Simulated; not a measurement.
# Lattice vibrations of MgTe along high-symmetry lines

MgTe in the cubic space group Fm3̄m, a = 5.846 Å. The plot shows phonons computed with LDA from force constants that density-functional perturbation theory gave on 3 × 3 × 3 wavevectors (a plane-wave cutoff of 420 eV and 12 × 12 × 12 k-points), at the computed lattice constants. The density of states is smoothed a little.

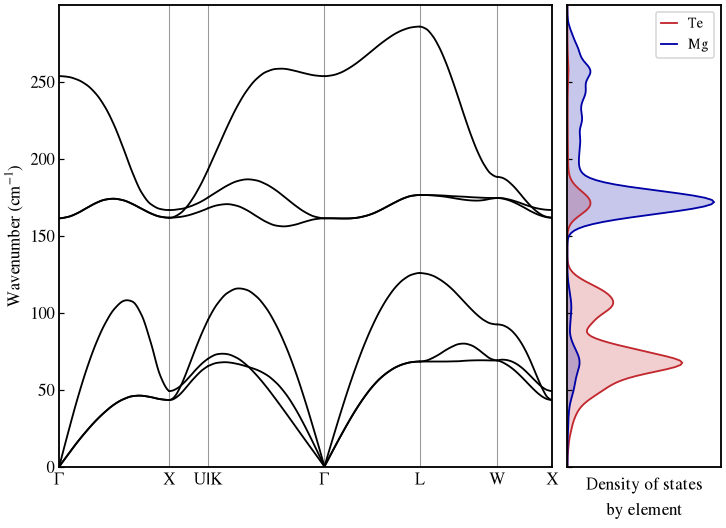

**What do the slopes of the acoustic branches at Γ tell?** The slopes of the acoustic branches next to Γ give speeds of sound towards X of 1.7 km/s for the two transverse waves and 4.8 km/s for the longitudinal one.

**How many atoms does the primitive cell hold, judging by the number of branches?** Two: there are 6 branches, three for each atom.

**What is the widest gap in the spectrum on these lines?** It runs from 126 to 156 cm⁻¹, with three branches below it.

**What is the highest frequency on the path, in cm⁻¹ and in meV?** 286 cm⁻¹, which is 35.4 meV.

Under the gap Te carries about 90 % of the kinetic energy, over it Mg carries about 90 %. Close to Γ the long-range electric field of the longitudinal optical vibrations matters: towards X the highest mode starts at 254 cm⁻¹, while without that field no zone-centre mode would lie above 161 cm⁻¹.

MgTe normally takes another structure (P6₃mc).

Measured cost: 1.7 min on 2 threads of AMD EPYC 9R45 (Zen 5), shared host (DFPT phonons, LDA, MgTe, 2 atoms, k-mesh 12×12×12, cutoff 420 eV, q-mesh 3×3×3).
